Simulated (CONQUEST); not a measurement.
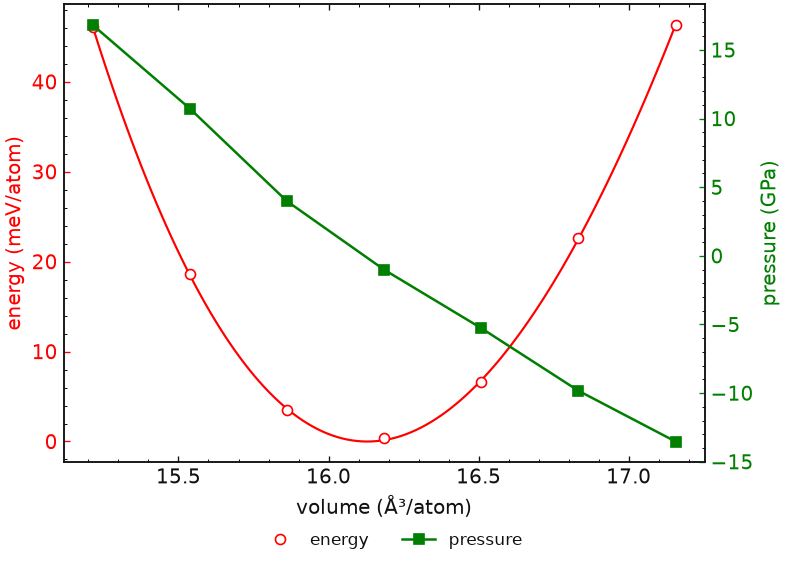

How it was computed, with CONQUEST 1.3: DFT in numerical atomic orbitals with pseudopotentials, no spin polarisation; energies at scaled volumes of the given cell, shape and fractions fixed, counted from the fit's minimum, third-order Birch-Murnaghan fit. Level: PBE.

- k mesh: 8×8×8
- occupations: Fermi–Dirac
- smearing width: 0.05 eV
- potentials: PseudoDojo NC PBE
- program settings: basis DZP, grid points 32,32,32

Cell as given: a = 3.187 Å, b = 3.187 Å, c = 3.187 Å, α = 90.00°, β = 90.00°, γ = 90.00°; 2 atoms.

**Figure.** Energy and pressure against volume for TaRu, space group Pm-3m (No. 221).

A third-order Birch–Murnaghan fit gives V0 = 16.13 Å³/atom, B0 = 255 GPa and B′ = 4.7. The energy is 46.13 meV/atom at volume 15.21 Å³/atom and 46.32 meV/atom at 17.16 Å³/atom; the lowest computed point is at volume 16.19 Å³/atom (0.36 meV/atom), and no other minimum shows. The pressure falls from 16.82 GPa at volume 15.21 Å³/atom to −13.53 GPa at 17.16 Å³/atom, and changes sign near 16.12 Å³/atom.

Time and hardware: the PBE equation of state behind this took 7.5 min on one thread of AMD EPYC 9B45 (Zen 5). The host was shared with other jobs, which can slow a run.
